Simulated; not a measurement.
# Run report: MgO2, single-point calculation

MgO2 (P2/c, 6 atoms in the cell), computed with DFT PBEsol, scalar-relativistic, plane waves, PAW, PAW set soft_1, no spin polarisation.

The structure derives from a Materials Project entry. Figures and captions count atoms from 1; the log counts them from 0 in places.

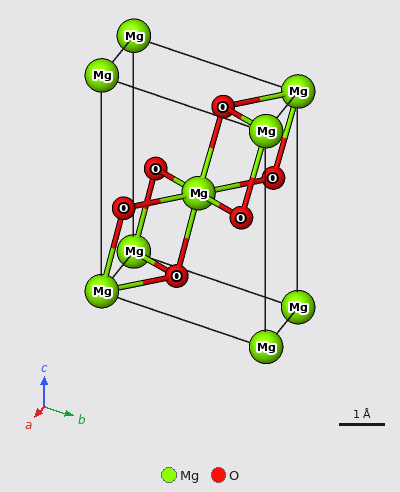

The input geometry (ball-and-stick view of the cell of the calculation, seen slightly off an axis). An atom can appear more than once, as a periodic image. Near neighbours in the periodic cell (some may lie outside the picture): Mg has 6 O at 2.08 to 2.09 Å; O has 3 Mg at 2.08 to 2.09 Å and 1 O at 1.47 Å.

## Input file
```yaml
crystal:
  lattice:
    - [-1.5839843869, 2.7435414365, 0.0]
    - [1.5839843869, 0.9145138122, 3.4568788297]
    - [3.1679687738, 1.8290276243, -3.4568788297]
  atoms:
    - { symbol: Mg, position: [-0.0232325522, 0.0, 0.0] }
    - { symbol: Mg, position: [0.5232325522, 0.5, 0.5] }
    - { symbol: O, position: [0.022189805, 0.8583680752, 0.5708159624] }
    - { symbol: O, position: [0.477810195, 0.3583680752, 0.0708159624] }
    - { symbol: O, position: [0.022189805, 0.1416319248, 0.4291840376] }
    - { symbol: O, position: [0.477810195, 0.6416319248, 0.9291840376] }
basis:
  ecutwfc: 520.0
kpoints:
  mp_grid: { grid: [8, 8, 6] }
hamiltonian:
  xc: pbesol
  pseudopotentials: { kind: paw, paw: { folder: soft_1 } }
scf:
  occupations: { method: gaussian, width: 0.05 }
output:
  forces: true
  stress: true
  eigenvalues: true
  write_density: true
  write_potential: true
  elf: true
  volumetric_format: npy
```

Launch command:
```bash
dft run input.yaml --threads 2 --pin off --max-ram 4096MiB --backend cpu --events-out ev --progress --plain --runs-dir out
```

## Output
```
Warning: [file] the record states the generating functional pbe (its physics header spells it `PBE`), which answers neither for hamiltonian.xc's functional nor for the pbesol family's — results may be inconsistent (PPs are generated against a specific XC)
Warning: [file] the record states the generating functional pbe (its physics header spells it `PBE`), which answers neither for hamiltonian.xc's functional nor for the pbesol family's — results may be inconsistent (PPs are generated against a specific XC)
Engine: dft, aarch64-unknown-linux-gnu
Pseudopotentials: kind: paw
Pseudopotential: Mg, paw, valence charge 10, recommended cutoff 420 eV (normal), [file]
Pseudopotential: O, paw, valence charge 6, recommended cutoff 420 eV (normal), [file]
Functional definition: PBEsol
  exchange = pbesol_x
  correlation = pbesol_c
Crystal: 6 atoms, lattice volume = 60.091 Å³
Basis set: ecut = 520 eV, 1625 PW (Γ), exchange–correlation on 48×60×80 points (8 copies of the dense FFT grid, shifted against one another)
Bands: 28, of which v1, the nominal top of the filled ones, is band 22 counted from 1 (21 counted from 0)
Symmetry: 4 space group operations
Space group: P2/c (ITA 13), of the structure as read, at distance tolerance 3.9e-5 Å
k-points: 130 of 384
Non-local potential: Mg, projectors of the file, l = 0: 3, l = 1: 2, l = 2: 1
Non-local potential: O, projectors of the file, l = 0: 2, l = 1: 2, l = 2: 1
PAW form: soft (Blöchl's): semilocal exchange-correlation on the pseudo side does not see the compensation charge
PAW frozen core: Mg, regenerated for the run's functional, and the local potential with it (the file was generated under x = pbe(κ = 0.804, μ = 0.2195149727645171), c = pbe(β = 0.06672455060314922))
PAW frozen core: O, regenerated for the run's functional, and the local potential with it (the file was generated under x = pbe(κ = 0.804, μ = 0.2195149727645171), c = pbe(β = 0.06672455060314922))
PAW one-centre angular grid: Mg, 110 points (default); XC on 64 Gauss nodes
PAW one-centre angular grid: O, 110 points (default); XC on 64 Gauss nodes
Initial density: superposition of atomic densities (chi_scale 0.1, normalization cell, long waves kept (reshape's long-wave potential 0.01 eV rms))
Initial wavefunctions: pseudopotential atomic-orbital guess
Functional: x = pbesol(κ = 0.804, μ = 0.12345679012345678), c = pbesol(β = 0.046)
SCF iter   1: F=—  HF=-6070.026966 eV  |F-HF|=—  |Δ(HF+E_count)|=         —  Δρ=1.37e-1  dr2=7.07e0  ethr=3.10e-3  ⟨swp⟩=6.0  Hψ=17382  notcnv=0
preconditioner: auto → none  [insulator: Δε(μ)=2.939 eV  Ē_g=15.114 eV  σ=0.050 eV  W_gap=1.00  n_scr=14 (ndim 8)  ℏωp=25.3 eV  f_vac=0.000  D(μ)=0.00/eV (n_scr^D=0)  ε∞_Penn≈3.8]
SCF iter   2: F=—  HF=-6067.437432 eV  |F-HF|=—  |Δ(HF+E_count)|=    2.59e0  Δρ=5.36e-2  dr2=6.63e-1  ethr=3.10e-3  ⟨swp⟩=3.3  Hψ=8403  notcnv=0  defer=251
SCF iter   3: F=—  HF=-6067.311510 eV  |F-HF|=—  |Δ(HF+E_count)|=   1.26e-1  Δρ=1.29e-2  dr2=3.40e-2  ethr=1.51e-3  ⟨swp⟩=3.0  Hψ=6304  notcnv=0  defer=241
SCF iter   4: F=—  HF=-6067.317679 eV  |F-HF|=—  |Δ(HF+E_count)|=   6.17e-3  Δρ=1.20e-3  dr2=6.01e-4  ethr=7.73e-5  ⟨swp⟩=2.0  Hψ=7931  notcnv=0  defer=241
SCF iter   5: F=—  HF=-6067.318044 eV  |F-HF|=—  |Δ(HF+E_count)|=   3.65e-4  Δρ=3.01e-4  dr2=2.76e-5  ethr=1.37e-6  ⟨swp⟩=2.0  Hψ=4797  notcnv=0  defer=241
SCF iter   6: F=—  HF=-6067.318040 eV  |F-HF|=—  |Δ(HF+E_count)|=   4.00e-6  Δρ=4.17e-5  dr2=7.75e-7  ethr=6.27e-8  ⟨swp⟩=2.0  Hψ=4975  notcnv=0  defer=241
SCF iter   7: F=-6067.318040 eV  HF=-6067.318040 eV  |F-HF|=4.38e-9  |Δ(HF+E_count)|=   1.56e-8  Δρ=9.44e-6  dr2=1.86e-8  ethr=2.27e-10  ⟨swp⟩=15.2  Hψ=30063  notcnv=0
SCF 1 converged in 7 iterations: F = -6067.318040 eV  dr2 = 1.86e-8
  greatest PAW one-centre occupation: 1.000 electrons in one spin orbital (limit 2), on the Mg atom at site 1 (counted from 0), in its partial waves of l = 0
```

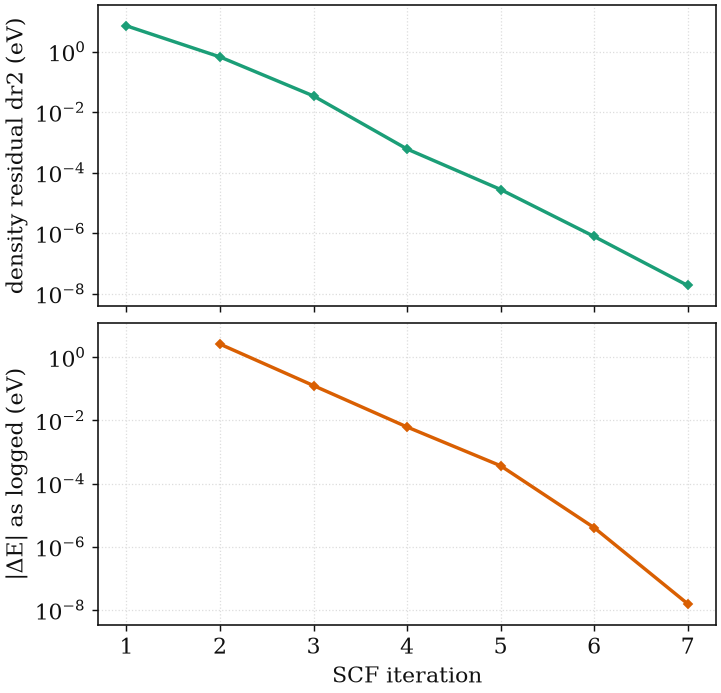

Convergence of the self-consistent field: density residual dr2 and size of the energy change against the SCF iteration. The residual falls at every step.

```
SCF converged after 7 iterations
Free energy (F): -6067.318040 eV
Harris-Foulkes:  -6067.318040 eV  (|F-HF|=4.38e-9)
Internal energy: -6067.318040 eV  (E = F + TS)
E sigma→0 (E₀):  -6067.318040 eV
Fermi energy:    8.001208 eV
--- Per-component energies (eV) ---
  E_band       = -694.323496
  E_kinetic    = 814.929227
  E_local      = -4405.187730  (includes V_loc(G=0)·N_el)
  E_nonlocal   = 602.166510
  E_hartree    = 1489.601046
  E_xc         = -336.242479
  E_vxc        = -432.163518  (∫ρ·V_xc dr)
  E_paw        = -1204.684284  (= ΣΔE_a)
  E_vpaw       = -253.274187  (= ΣTr[D̂ρ^β])
  E_aug_tail   = 0.000759  (compensation charges beyond the density's cutoff)
  E_ewald      = -3028.159965
  E_core_change = 0.258876  (= ΣΔE_core)
  E_smearing   = -0.000000  (= −TS)
  E_closure    = -0.000000  (closes the sum)
  Σ components = -6067.318040   (vs F -6067.318040, Δ=0.00e0)
--- Forces (eV/Å), atoms counted from 1 ---
  atom   1  Mg    -0.11064366     0.19164044    -0.00000000
  atom   2  Mg     0.11064366    -0.19164044     0.00000000
  atom   3  O      0.08846712    -0.11056145    -0.01094122
  atom   4  O     -0.05151546     0.13189550    -0.01094122
  atom   5  O      0.05151546    -0.13189550     0.01094122
  atom   6  O     -0.08846712     0.11056145     0.01094122
  max |Σ_I F_I| component: 1.39e-17 eV/Å
--- Stress (GPa, compression-positive) ---
       -0.042166       0.222271       0.093926
        0.222271      -0.298822       0.054228
        0.093927       0.054229       0.198804
  P = ⅓ Tr σ = -0.0474 GPa (-0.474 kbar)
--- Band table (eV; the first three rows and the last of 130) ---
  k-point 0: bands = ["-66.3192", "-66.3163", "-33.2930", "-33.2834", "-33.2791", "-33.2596", "-33.2524", "-33.2509", "-14.9067", "-14.2511", "-8.4886", "-7.7213", "-1.2751", "0.4880", "1.0735", "2.1977", "3.1956", "3.2382", "4.5220", "5.9107", "5.9219", "6.5865", "10.4797", "11.3034", "11.8474", "14.4955", "17.7402", "18.9768"]
  k-point 1: bands = ["-66.3190", "-66.3165", "-33.2904", "-33.2832", "-33.2794", "-33.2593", "-33.2549", "-33.2515", "-14.8621", "-14.2938", "-8.4526", "-7.7905", "-1.1542", "0.3078", "1.2758", "2.2522", "3.0676", "3.1156", "4.5876", "5.8099", "5.9726", "6.5512", "10.5613", "11.3199", "12.0944", "14.5267", "17.5687", "18.6613"]
  k-point 2: bands = ["-66.3185", "-66.3170", "-33.2832", "-33.2824", "-33.2802", "-33.2633", "-33.2569", "-33.2530", "-14.7404", "-14.4116", "-8.3440", "-7.9644", "-0.8377", "-0.0301", "1.6650", "2.3990", "2.6560", "2.9088", "4.7993", "5.5150", "6.1224", "6.4494", "10.7785", "11.2496", "12.8022", "14.3669", "17.4561", "18.2246"]
  k-point 129: bands = ["-66.3167", "-66.3159", "-33.2832", "-33.2824", "-33.2803", "-33.2786", "-33.2744", "-33.2648", "-14.2333", "-14.2331", "-8.6545", "-8.4107", "0.2240", "0.3854", "1.5387", "1.6913", "1.8772", "1.8883", "4.5442", "4.7605", "6.0660", "6.2653", "10.5066", "10.7680", "15.9990", "16.1290", "16.2950", "17.2639"]
```

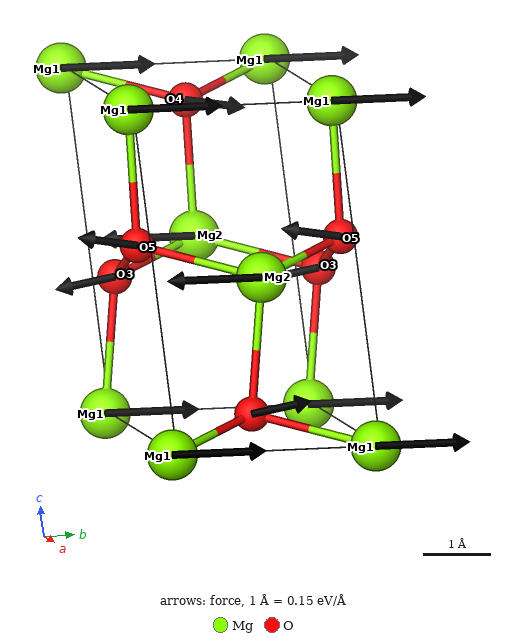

Forces on the atoms as black arrows (ball-and-stick view of the cell of the calculation, set on other vectors, seen slightly off an axis; atoms are numbered from 1 in the order of the input). The largest act on Mg1, Mg2 (0.22 eV/Å); all 4 O atoms (0.14 eV/Å). The geometry is not a stationary point of this energy.

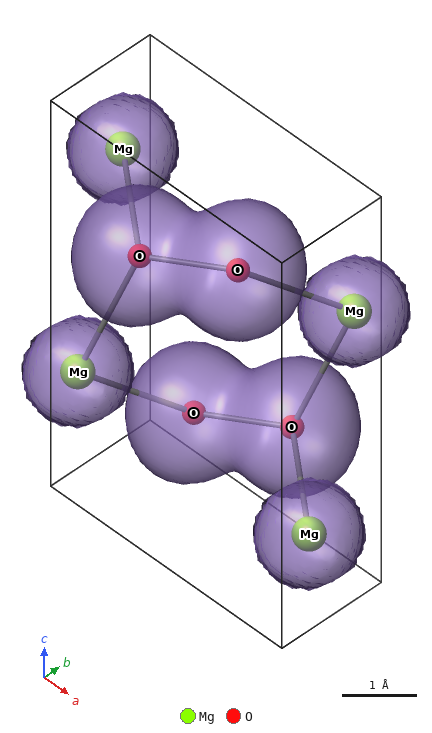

Isosurface of the valence electron density at 0.4 e/Å³ (purple), seen slightly off an axis. Sticks mark near contacts. The outline is the cell set on symmetry axes. At this value the density breaks into separate islands; it holds about 85 % of the electrons treated as valence (semicore included). It is pinched off along the Mg–O (2.08 Å) contacts. On the grid the lowest density along these lines, outside the cores, is 1.8 e/Å³ (O–O, 1.47 Å) and 0.3 e/Å³ (Mg–O, 2.08 Å). Core electrons are frozen (PAW), so the fields are smoothed inside the atomic spheres.

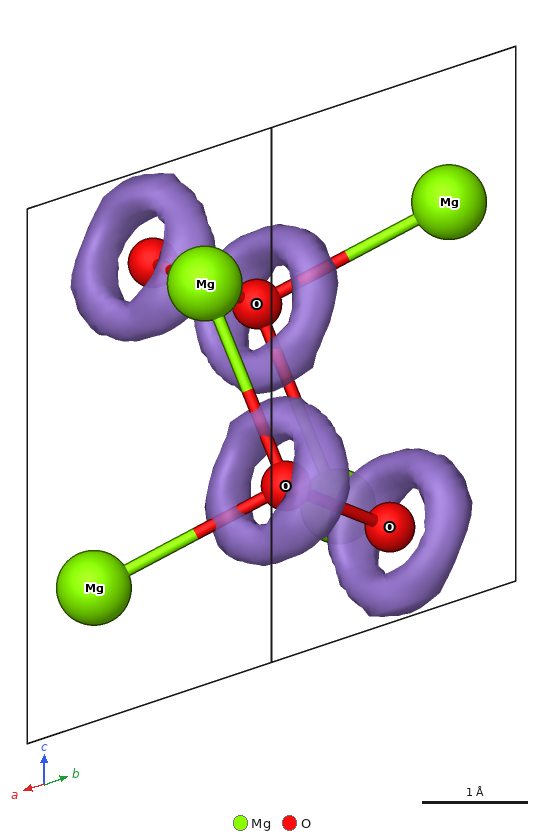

Isosurface of the electron localisation function at 0.85 (purple), seen along [110]. Core shells and regions of very low density are left out. Sticks mark near contacts. The outline is the cell set on symmetry axes. Along the contacts the grid gives the following. O–O (1.47 Å): the ELF peaks at about 0.70 between the atoms. Mg–O (2.08 Å): the ELF is about 0.40 at the midpoint.

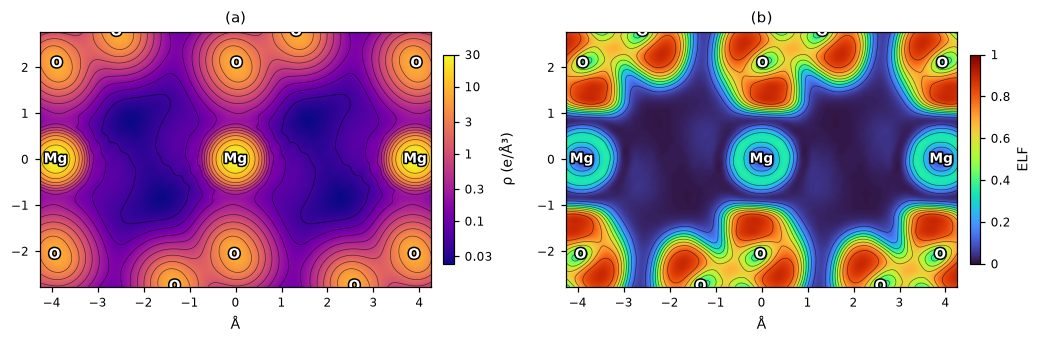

(a) valence pseudo-density; (b) ELF on the (010) plane of the conventional cell. Atoms in the plane: Mg and O. O–O (1.47 Å): ρ is about 1.8 e/Å³ halfway; the ELF peaks at about 0.70 between the atoms. Mg–O (2.09 Å): ρ is about 0.35 e/Å³ halfway; the ELF is about 0.40 at the midpoint. Away from the nuclei the density in this plane falls to 0.02 e/Å³ at its lowest.

## Results in brief

| quantity | value |
| --- | --- |
| outcome | converged |
| space group (tolerance 0.01 Å) | P2/c (13) |
| electrons treated | 44 |
| free energy | −6067.3180 eV |
| Fermi energy | 8.001 eV |
| gap on the k-point mesh | 2.47 eV |
| pressure | −0.05 GPa |
| largest force (length of the vector) | 0.221 eV/Å |
| hardware | 2 threads of Arm Neoverse N1, 98 GiB of memory available, shared host |
| wall time | 19 s (CPU time 36 s) |
| peak memory | 0.47 GiB |

Warnings of the run: the PAW datasets were made with another functional.
